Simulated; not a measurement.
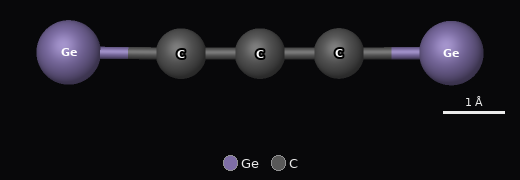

Figure 1. The structure (ball-and-stick view, seen at a tilt). Sticks mark near contacts.

## Run report: C3Ge2, single-point calculation

System: C3Ge2, multiplicity 3.
Method: UKS PBE0-D4/def2-TZVP.

The geometry comes from this level: PBE-D4/def2-SVP.

## Log
```
Functional definition: PBE0
  name "PBE0"
  cite "Adamo & Barone, J. Chem. Phys. 110, 6158 (1999) doi:10.1063/1.478522"
  cite "Perdew, Burke & Ernzerhof, Phys. Rev. Lett. 77, 3865 (1996) doi:10.1103/PhysRevLett.77.3865"
  parent pbe
  parameter a = 0.25
  parameter kappa = 0.804
  parameter beta = 0.06672455060314922
  exchange = (1 - a)*pbe_x(kappa = kappa, mu = beta*pi^2/3) + a*exact_x
  correlation = pbe_c(beta = beta)
these checks for a lower state are left out or cut short: starts
1342 factors; their error is unknown
mean field evaluation 1: about -116121.7956 eV, gradient 1.2e2 eV
mean field evaluation 2: about -116124.4040 eV, gradient 3.2e0 eV
mean field evaluation 4: about -116125.0224 eV, gradient 2.4e-1 eV
mean field evaluation 8: about -116125.0228 eV, gradient 6.8e-5 eV
mean field -116125.02280668 eV, -4267.5158757781 hartree, gradient 3.4e-6 eV, S^2 2.009376; 0 other end points of the search recorded, 0 dependent functions left out
reference -116125.02283213 eV, -4267.5158767131 hartree; 42, 40 occupied and 147, 149 virtual orbitals, 1342 factors
Total energy: -116125.16408845 eV, -4267.5210677873 hartree
Checks for a lower state left out: starts
```

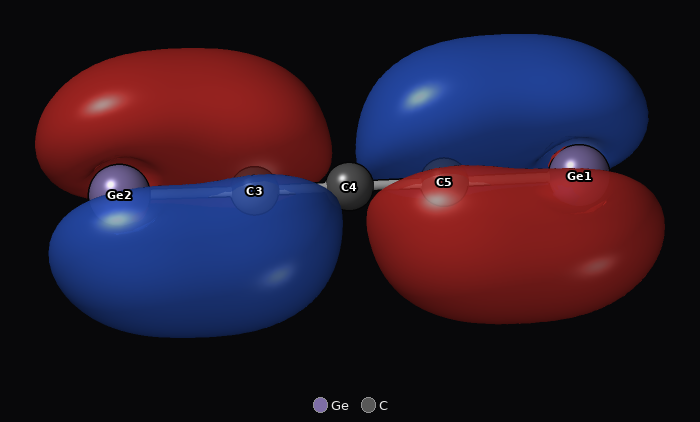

Figure 2. The HOMO−1 (α) at ±0.06 Å⁻³ᐟ² (blue and red are the two phases), seen from the side. Its weight (Hirshfeld) is mainly on C3 (25 %), C5 (25 %), Ge1 (20 %) and Ge2 (20 %); it is gerade (even under inversion). Its energy is −6.54 eV.

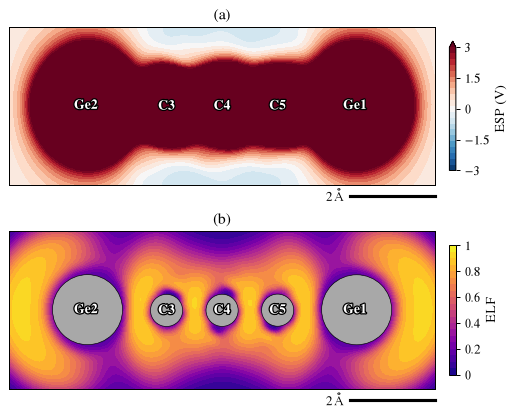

Figure 3. (a) molecular electrostatic potential; (b) ELF on a plane that holds the molecular axis. Grey discs, where drawn, cover atomic cores. C–C (1.30 Å): the ELF peaks at about 0.90 between the atoms (a double or triple bond). C–Ge (1.85 Å): the ELF peaks at about 0.90 in the valence shell of C, 0.6 Å from its nucleus, and is about 0.50 at the midpoint.

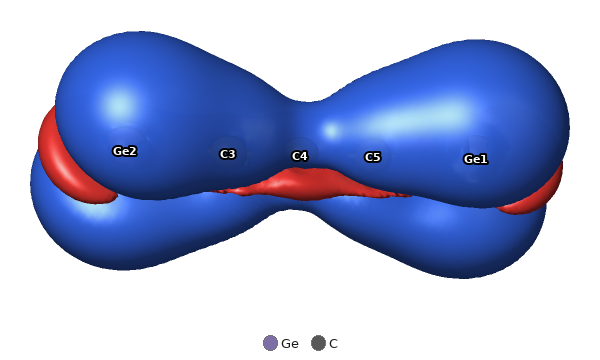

Figure 4. Isosurfaces of the spin density (α minus β) at +0.005 (blue) and −0.005 e/Å³ (red), seen from the side. The unpaired spin (2 electrons) lies mostly on Ge1 (about 0.6), Ge2 (about 0.6), C3 (about 0.3), C5 (about 0.3) and C4 (about 0.1), in electrons by Hirshfeld's partition.

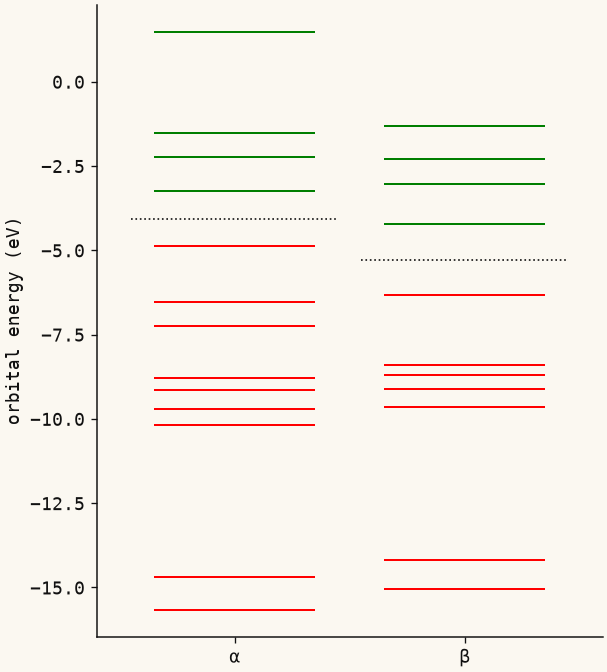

Figure 5. Orbital energies near the frontier for α and β spins; the dotted line parts filled from empty levels, and levels within 0.02 eV of each other stand side by side. α: highest filled −4.87 eV, lowest empty −3.25 eV, 1.62 eV apart; β: highest filled −6.33 eV, lowest empty −4.23 eV, 2.10 eV apart.

The run was set up as follows.

## Input
```yaml
crystal:
  periodic: [false, false, false]
  atoms:
    - {symbol: Ge, position_ang: [-1.667124, -2.458237, 1.065415]}
    - {symbol: Ge, position_ang: [1.668206, 2.464095, -1.050001]}
    - {symbol: C, position_ang: [0.684080, 1.014962, -0.444815]}
    - {symbol: C, position_ang: [-0.000090, -0.002356, -0.005639]}
    - {symbol: C, position_ang: [-0.685072, -1.018475, 0.435049]}
basis:
  gaussian: {orbitals: def2-TZVP, initial_orbitals: start.molden}
magnetization: {spin_polarized: true, initial_magnetization: 2}
hamiltonian: {xc: pbe0, dispersion: d4}
scf: {omitted_lower_state_checks: [starts]}
output: {orbitals: {seedname: orbitals}}
```

Launch command:
```bash
dft run in.yaml --threads 4 --pin off --events-out ev --progress --plain --max-ram 4787MiB
```

## Key numbers

| quantity | value |
| --- | --- |
| outcome | converged |
| total energy | −116125.1641 eV |
| mean-field energy | −116125.0228 eV |
| dispersion energy | −0.1413 eV |
| ⟨S²⟩ | 2.009 |
| SCF solution under orbital rotations | stable |
| HOMO (either spin) | −4.87 eV |
| LUMO (either spin) | −4.23 eV |
| hardware | 4 threads of Arm Neoverse V2, 23 GiB of memory available, shared host |
| wall time | 20 s (CPU time 79 s) |
| peak memory | 1.1 GiB |
